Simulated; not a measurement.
**Phonon-limited resistivity of YbAl3 (Pm-3m)**

The plan: relax YbAl3 (Pm-3m), check its phonons, and, if the lattice is stable, compute its Eliashberg function and ρ(T).

Main program and level: unnamed code; DFT PBEsol, scalar-relativistic, plane waves, PAW.

**What experiment says.**

“Phonons, Q-dependent Kondo spin fluctuations, and 4itf/phonon resonance in YbAl3” (2020, arxiv:2007.01373) quotes from earlier work for YbAl3 (quoted from earlier work): Sommerfeld coefficient γ (electronic specific heat coefficient, order of magnitude) 40 mJ/(mol K²).

Most raw output is cut from this account.

**1. Set-up**

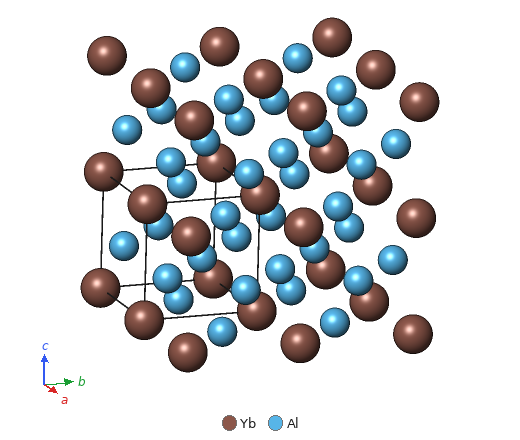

Start, viewed slightly off an axis; ytterbium brown, aluminium blue. 2×2×2 cells are drawn. Some periodic images of atoms are drawn too.

As a file:

```cif
data_structure
_symmetry_space_group_name_H-M 'P 1'
_symmetry_Int_Tables_number 1
_cell_length_a 4.2921
_cell_length_b 4.2921
_cell_length_c 4.2921
_cell_angle_alpha 90.000
_cell_angle_beta 90.000
_cell_angle_gamma 90.000
_cell_volume 79.07
loop_
_atom_site_label
_atom_site_type_symbol
_atom_site_fract_x
_atom_site_fract_y
_atom_site_fract_z
_atom_site_occupancy
Yb1 Yb 0.00000 0.00000 0.00000 1
Al2 Al 0.00000 0.50000 0.50000 1
Al3 Al 0.50000 0.50000 0.00000 1
Al4 Al 0.50000 0.00000 0.50000 1
```

**2. Relaxing cell and atoms**

The structure is brought to rest under this functional.

Contents of input.yaml:

```yaml
crystal:
  lattice:
    - [4.2921, 0.0, 0.0]
    - [0.0, 4.2921, 0.0]
    - [0.0, 0.0, 4.2921]
  atoms:
    - { symbol: Yb, position: [0.0, 0.0, 0.0] }
    - { symbol: Al, position: [0.0, 0.5, 0.5] }
    - { symbol: Al, position: [0.5, 0.5, 0.0] }
    - { symbol: Al, position: [0.5, 0.0, 0.5] }
kpoints:
  mp_grid: { grid: [8, 8, 8] }
hamiltonian:
  xc: pbesol
scf:
  occupations: { method: gaussian, width: 0.1 }
output:
  forces: true
  stress: true
  eigenvalues: true
  write_density: true
  write_potential: true
  elf: true
  volumetric_format: npy
relax:
  adjacent_minimum: "off"
  f_tol: 0.005
  max_steps: 80
  cell: { stress_tol: 0.05 }
```

Command:

```bash
> dft run input.yaml --threads 4 --pin off --max-ram 10240MiB --backend cpu --events-out ev --progress --plain --runs-dir out
```

Elapsed: 5.2 s, on 4 threads of Arm Neoverse V2, shared host; peak memory 0.41 GiB; 19 s of CPU time.

Relaxation path:

```
step  energy less that of the first step (eV)  largest force component (eV/Å)  pressure (GPa)  volume (Å³)
   1                                   0.0000                          0.0000           -5.13        79.07
   2                                  -0.0768                          0.0000            3.40        70.07
   3                                  -0.1053                          0.0000           -0.42        73.40
   4                                  -0.1060                          0.0000           -0.01        73.01
  5*                                  -0.1049                          0.0000           -0.04        73.01
```

Relaxation steps marked * repeat the geometry before them on a plane-wave basis chosen anew for their cell, so energy and pressure can jump there.

Forces are held to the 48 operations that the run works with; a distortion that breaks them can't arise in this run.

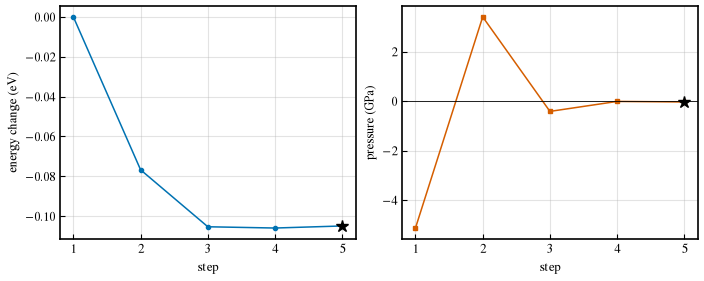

Energy and pressure along the relaxation. Stars mark steps on a basis chosen anew.

```
conventional cell, symmetrised  before  after  change
                         a (Å)   4.292  4.179  -2.6 %
                         b (Å)   4.292  4.179  -2.6 %
                         c (Å)   4.292  4.179  -2.6 %
              volume (Å³/atom)   19.77  18.25  -7.7 %
```

Final coordinates:

```xyz
4
Lattice="4.1795 0.0000 0.0000 0.0000 4.1795 0.0000 0.0000 0.0000 4.1795" Properties=species:S:1:pos:R:3 pbc="T T T"
Yb    0.0000    0.0000    0.0000
Al    0.0000    2.0897    2.0897
Al    2.0897    2.0897    0.0000
Al    2.0897    0.0000    2.0897
```

Numbers from this step:

- pressure: -0.03743 GPa
- volume per atom: 18.25 Å³
- metallic on mesh: yes
- gap on the k-mesh: 0 eV

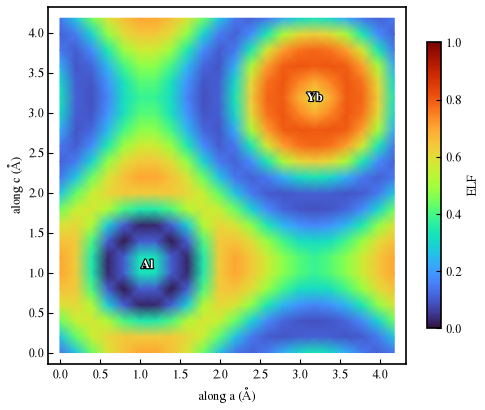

ELF in the ac plane at fractional y = 0.000, with atoms of Yb and Al within 0.2 Å of it. It is the smooth field of the valence electrons, not physical close to the nuclei. The map starts off the cell's origin, so that atoms lie inside it.

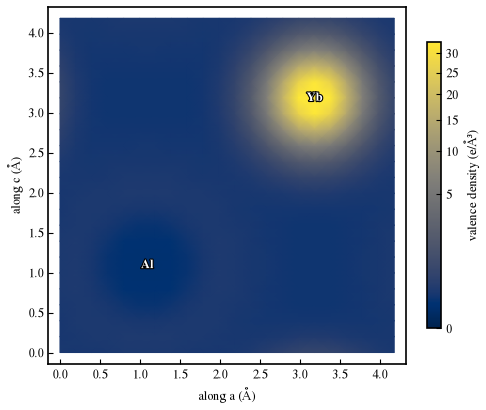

Valence density in the ac plane at fractional y = 0.000, with atoms of Yb and Al within 0.2 Å of it. It is the smooth field of the valence electrons, not physical close to the nuclei. The map starts off the cell's origin, so that atoms lie inside it. The colour scale is stretched toward low values.

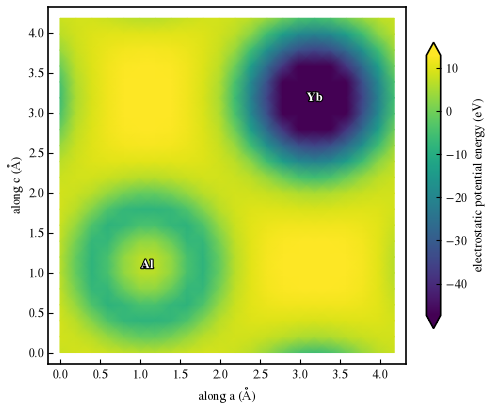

Electrostatic potential energy in the ac plane at fractional y = 0.000, with atoms of Yb and Al within 0.2 Å of it. With pseudopotentials it is smooth inside the atoms' cores, unlike the true potential. The map starts off the cell's origin, so that atoms lie inside it.

The largest force is now zero by symmetry and the largest stress component 0.037 GPa, small enough for phonons.

**3. Phonons: q 2×2×2, k 4×4×4**

Before any scattering is computed, the phonons show whether the structure is a minimum.

Contents of input.yaml:

```yaml
crystal:
  lattice:
    - [4.1794522304, 0.0, 0.0]
    - [0.0, 4.1794522304, 0.0]
    - [0.0, 0.0, 4.1794522304]
  atoms:
    - { symbol: Yb, position: [0.0, 0.0, 0.0] }
    - { symbol: Al, position: [0.0, 0.5, 0.5] }
    - { symbol: Al, position: [0.5, 0.5, 0.0] }
    - { symbol: Al, position: [0.5, 0.0, 0.5] }
kpoints:
  mp_grid: { grid: [4, 4, 4] }
hamiltonian:
  xc: pbesol
scf:
  occupations: { method: methfessel_paxton, width: 0.2 }
output:
  eigenvalues: true
phonons:
  method: dfpt
  qmesh: [2, 2, 2]
  temperatures: { t_max: 1000, t_step: 50 }
  qpath:
    path:
      - [[0.0, 0.0, 0.0], [0.0, 0.5, 0.0], [0.5, 0.5, 0.0], [0.0, 0.0, 0.0], [0.5, 0.5, 0.5], [0.0, 0.5, 0.0]]
      - [[0.5, 0.5, 0.5], [0.5, 0.5, 0.0]]
    npoints: 10
```

It took 21 s on 4 threads; peak memory 0.51 GiB; 78 s of CPU time.

This step gave:

- zero point energy: 0.1491 eV/cell
- share of imaginary modes in the plain interpolation between solved wavevectors: 0
- highest frequency, solved or plainly interpolated: 291.3 cm⁻¹
- Debye temperature (second moment): 393 K

Solved on the 2×2×2 mesh alone; all other wavevectors are interpolated. The phonon branches at the labelled points (cm⁻¹):

```
    point  branch 1  branch 2  branch 3  branch 4  branch 9  branch 10  branch 11  branch 12
        Γ         0         0         0       183       240        270        270        270
        X       106       106       127       171       253        260        260        265
        M       109       109       131       147       248        266        266        291
        Γ         0         0         0       183       240        270        270        270
        R        88        88        88       129       278        288        288        288
        X       106       106       127       171       253        260        260        265
jump to R        88        88        88       129       278        288        288        288
        M       109       109       131       147       248        266        266        291
```

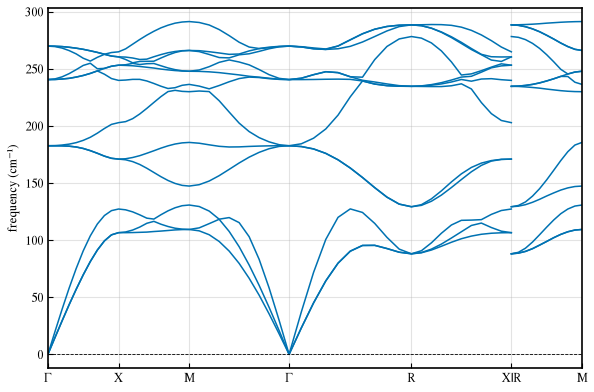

Phonon branches along the path.

Lowest modes at the softest wavevector of the mesh. The modes at q = (0.500, 0.500, 0.500) (shares of kinetic energy by element, %):

```
mode  frequency (cm⁻¹)  Yb %  Al %
   1              88.0    91     9
   2              88.0    91     9
   3              88.0    91     9
   4             129.2     0   100
   5             129.2     0   100
   6             234.6     0   100
```

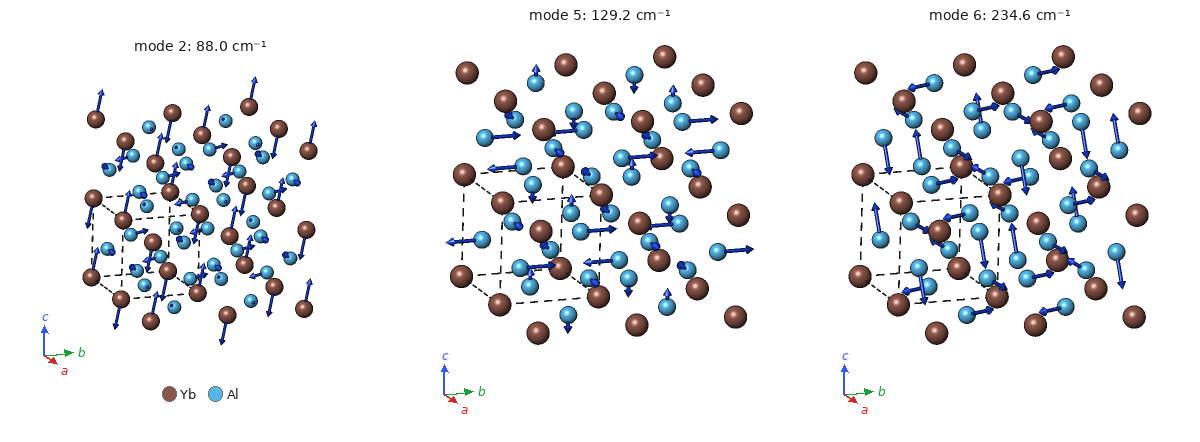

Displacement patterns of modes 2, 5 and 6 at q = (0.500, 0.500, 0.500); arrows are exaggerated. 2×2×2 cells are drawn. Some periodic images of atoms are drawn too.

Among the solved wavevectors the lowest mode, translations apart, is 88 cm⁻¹, so these are real on this k mesh.

**4. Electron–phonon run: q 2×2×2, k 4×4×4, scattering 8×8×8**

A first run on coarse meshes.

Edit input.yaml of step 3 so:

```diff
@@ -27 +27,6 @@
     npoints: 10
+  electrical_resistivity:
+    mesh: [8, 8, 8]
+    temperatures: [20.0, 50.0, 77.0, 100.0, 150.0, 200.0, 300.0, 400.0, 600.0, 800.0]
+  superconductivity: { mesh: [8, 8, 8], eliashberg_equations: false }
+  electron_occupations: "off"
```

Elapsed: 66 s, on 4 threads; peak memory 1.2 GiB; 3.9 min of CPU time.

This step gave:

* resistivity at 300 K: 9.382 μΩ cm
* coupling constant λ: 0.8947
* density of states at the Fermi level: 4.41 states/eV a spin and cell
* log mean phonon energy ħω_log: 24.88 meV
* transport coupling constant λ_tr: 1.054, 1.054, 1.054 (xx, yy, zz)
* Drude plasma energy: 4.386, 4.386, 4.386 eV (xx, yy, zz)
* resistivity times mean free path: 15.1, 15.1, 15.1 × 10⁻¹⁶ Ω m² (xx, yy, zz)
* second-moment phonon energy ħω₂: 27.65 meV

The Eliashberg function α²F has structure finer than the step of the table below, so its rows give means over 2.5 meV, whole bins alone (the curve runs from 0.141 to 36.0 meV). Peaks (meV: height): α²F 29.20: 10.5, 30.61: 2.29; α²F tr 12.27: 0.684, 15.09: 0.472, 21.58: 0.442, 29.77: 1.22, 33.15: 2.70.

Table of Eliashberg function α²F by phonon energy; means over each step:

```
phonon energy (meV)      α²F  α²F tr
                2.5   3.8e-4  9.6e-4
                5.0  0.00948  0.0184
                7.5   0.0385  0.0684
               10.0   0.0672   0.182
               12.5    0.132   0.401
               15.0   0.0510   0.175
               17.5   0.0197  0.0835
               20.0   0.0804   0.230
               22.5   0.0778   0.227
               25.0   0.0860   0.304
               27.5    0.142   0.331
               30.0     3.26   0.881
               32.5    0.417    1.35
```

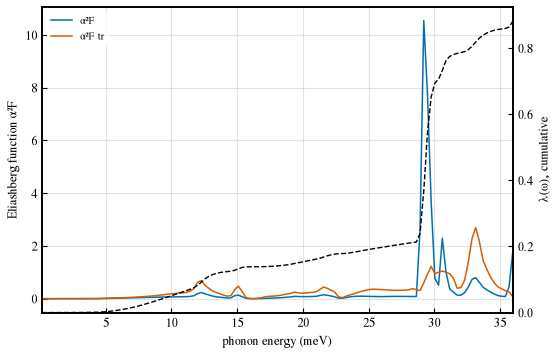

Eliashberg function α²F, plotted against phonon energy. The dashed line is the running λ.

Some states were left unconverged by the eigensolver. By its own test the run is not converged in the mesh. λ = 0.895 and 9.38 μΩ cm at 300 K. The run's own test puts 53 % between its two finest meshes on the component of the resistivity at 300 K that moves most, so it is not converged. By the run's own test λ moves by 522 % between its two finest scattering meshes.

**5. Electron–phonon run: q 2×2×2, k 6×6×6, scattering 8×8×8**

The next rung changes the k mesh of the density and its response; the phonon self-energy between the q points, now taken in.

Edit input.yaml of step 4 so:

```diff
@@ -11,3 +11,3 @@
 kpoints:
-  mp_grid: { grid: [4, 4, 4] }
+  mp_grid: { grid: [6, 6, 6] }
 hamiltonian:
@@ -30,3 +30,2 @@
     temperatures: [20.0, 50.0, 77.0, 100.0, 150.0, 200.0, 300.0, 400.0, 600.0, 800.0]
-  superconductivity: { mesh: [8, 8, 8], eliashberg_equations: false }
-  electron_occupations: "off"
+  superconductivity: { mesh: [8, 8, 8] }
```

Run time: 2.5 min. Hardware: 4 threads; peak memory 3 GiB; 9.2 min of CPU time.

Numbers from this step:

| Quantity | Value |
| --- | --- |
| zero point energy | 0.1481 eV/cell |
| highest frequency, solved or plainly interpolated | 288.4 cm⁻¹ |
| Debye temperature (second moment) | 390 K |
| resistivity at 300 K | 9.879 μΩ cm |
| coupling constant λ | 0.1292 |
| density of states at the Fermi level | 0.9243 states/eV a spin and cell |
| log mean phonon energy ħω_log | 20.36 meV |
| transport coupling constant λ_tr | 0.1636, 0.1636, 0.1636 (xx, yy, zz) |
| Drude plasma energy | 4.43, 4.43, 4.43 eV (xx, yy, zz) |
| second-moment phonon energy ħω₂ | 24.16 meV |

Some states were left unconverged by the eigensolver. By its own test the run is not converged in the mesh. λ = 0.129 and 9.88 μΩ cm at 300 K, against 0.895 and 9.38 in the run with q 2×2×2, k 4×4×4, scattering 8×8×8 (-85.6 % and +5.3 %). The run's own test puts 55 % between its two finest meshes on the component of the resistivity at 300 K that moves most, more than that change; on the next coarser mesh the mean ρ changes by +6.5 % between the two runs, against +5.3 % on the finest. By the run's own test λ moves by 4500 % between its two finest scattering meshes.

**6. Coupling and resistivity: cutoff 700 eV**

Edit input.yaml of step 5 so:

```diff
@@ -11,3 +11,3 @@
 kpoints:
-  mp_grid: { grid: [6, 6, 6] }
+  mp_grid: { grid: [4, 4, 4] }
 hamiltonian:
@@ -18,2 +18,4 @@
   eigenvalues: true
+basis:
+  ecutwfc: 700.0
 phonons:
@@ -30,2 +32,2 @@
     temperatures: [20.0, 50.0, 77.0, 100.0, 150.0, 200.0, 300.0, 400.0, 600.0, 800.0]
-  superconductivity: { mesh: [8, 8, 8] }
+  electron_occupations: "off"
```

The job ended after 94 s (4 threads; peak memory 1.9 GiB; 5.7 min of CPU time).

This step gave:

```
zero point energy                                 : 0.1490 eV/cell
highest frequency, solved or plainly interpolated : 291.2 cm⁻¹
Debye temperature (second moment)                 : 393 K
resistivity at 300 K                              : 9.384 μΩ cm
coupling constant λ                               : 0.1196
density of states at the Fermi level              : 0.948 states/eV a spin and cell
log mean phonon energy ħω_log                     : 20.9 meV
transport coupling constant λ_tr                  : 0.1536, 0.1536, 0.1536 (xx, yy, zz)
Drude plasma energy                               : 4.387, 4.387, 4.387 eV (xx, yy, zz)
resistivity times mean free path                  : 15.09, 15.09, 15.09 × 10⁻¹⁶ Ω m² (xx, yy, zz)
second-moment phonon energy ħω₂                   : 24.75 meV, from the broadened α²F curve
```

Phonon-limited, linearised Boltzmann equation on a 8x8x8 mesh. Table of resistivity, along x by temperature:

```
temperature (K)  resistivity, along x (μΩ cm)
             20                       0.00575
             50                         0.298
             77                          1.03
            100                          1.87
            150                          3.88
            200                          5.80
            300                          9.38
            400                          12.8
            600                          19.5
            800                          26.0
```

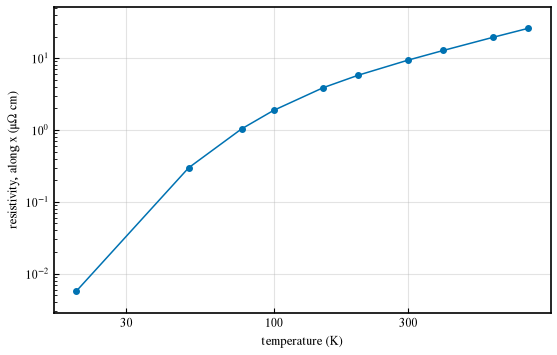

Resistivity, along x, plotted against temperature.

Some states were left unconverged by the eigensolver. By its own test the run is not converged in the mesh. λ = 0.120 and 9.38 μΩ cm at 300 K, against 0.895 and 9.38 in the run with q 2×2×2, k 4×4×4, scattering 8×8×8 (-86.6 % and +0.0 %). By the run's own test λ moves by 4554 % between its two finest scattering meshes.

**7. Resistivity: q 2×2×2, k 6×6×6, scattering 12×12×12**

The next rung changes the scattering mesh, which samples the Fermi surface.

Edit input.yaml of step 6 so:

```diff
@@ -11,3 +11,3 @@
 kpoints:
-  mp_grid: { grid: [4, 4, 4] }
+  mp_grid: { grid: [6, 6, 6] }
 hamiltonian:
@@ -18,4 +18,2 @@
   eigenvalues: true
-basis:
-  ecutwfc: 700.0
 phonons:
@@ -30,4 +28,4 @@
   electrical_resistivity:
-    mesh: [8, 8, 8]
+    mesh: [12, 12, 12]
     temperatures: [20.0, 50.0, 77.0, 100.0, 150.0, 200.0, 300.0, 400.0, 600.0, 800.0]
-  electron_occupations: "off"
+  superconductivity: { mesh: [12, 12, 12] }
```

Elapsed: 3.2 min, on 4 threads; peak memory 3.3 GiB; 12 min of CPU time.

This step gave:

```yaml
zero_point_energy: 0.1481 eV/cell
highest_frequency_solved_or_plainly_interpolated: 288.4 cm⁻¹
debye_temperature_second_moment: 390 K
resistivity_at_300_k: 10.13 μΩ cm
coupling_constant_lambda: 0.1381
density_of_states_at_the_fermi_level: 0.93 states/eV a spin and cell
log_mean_phonon_energy_omega_log: 20.23 meV
transport_coupling_constant_lambda_tr: 0.1633, 0.1633, 0.1633 (xx, yy, zz)
drude_plasma_energy: 4.245, 4.245, 4.245 eV (xx, yy, zz)
resistivity_times_mean_free_path: 15.34, 15.34, 15.34 × 10⁻¹⁶ Ω m² (xx, yy, zz)
second_moment_phonon_energy_omega: 24.16 meV
```

Solved on the 2×2×2 mesh alone; all other wavevectors are interpolated. The phonon branches at the labelled points (cm⁻¹):

```
    point  branch 1  branch 2  branch 3  branch 4  branch 9  branch 10  branch 11  branch 12
        Γ         0         0         0       181       240        269        269        269
        X       107       107       127       171       255        260        260        262
        M       109       109       131       144       247        265        265        280
        Γ         0         0         0       181       240        269        269        269
        R        84        84        84       122       256        288        288        288
        X       107       107       127       171       255        260        260        262
jump to R        84        84        84       122       256        288        288        288
        M       109       109       131       144       247        265        265        280
```

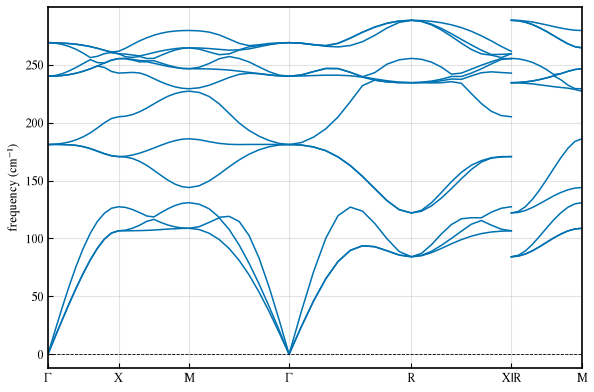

Phonon branches along the path.

Some states were left unconverged by the eigensolver. By its own test the run is not converged in the mesh. λ = 0.138 and 10.1 μΩ cm at 300 K, against 0.129 and 9.88 in the run with q 2×2×2, k 6×6×6, scattering 8×8×8 (+6.9 % and +2.5 %). The run's own test puts 9 % between its two finest meshes on the component of the resistivity at 300 K that moves most, more than that change. By the run's own test λ moves by 1308 % between its two finest scattering meshes.

[end of part 1 of 2]

[Logs are printed without paths, hosts, clocks, repeated set-up lines and the standing remarks that a program may print on its own settings, such as how far it seeks lower states.]

[Hosts, paths, dates, database ids (printed as entryN), source tags and the programs' standing remarks are cut or masked in the printed files.]
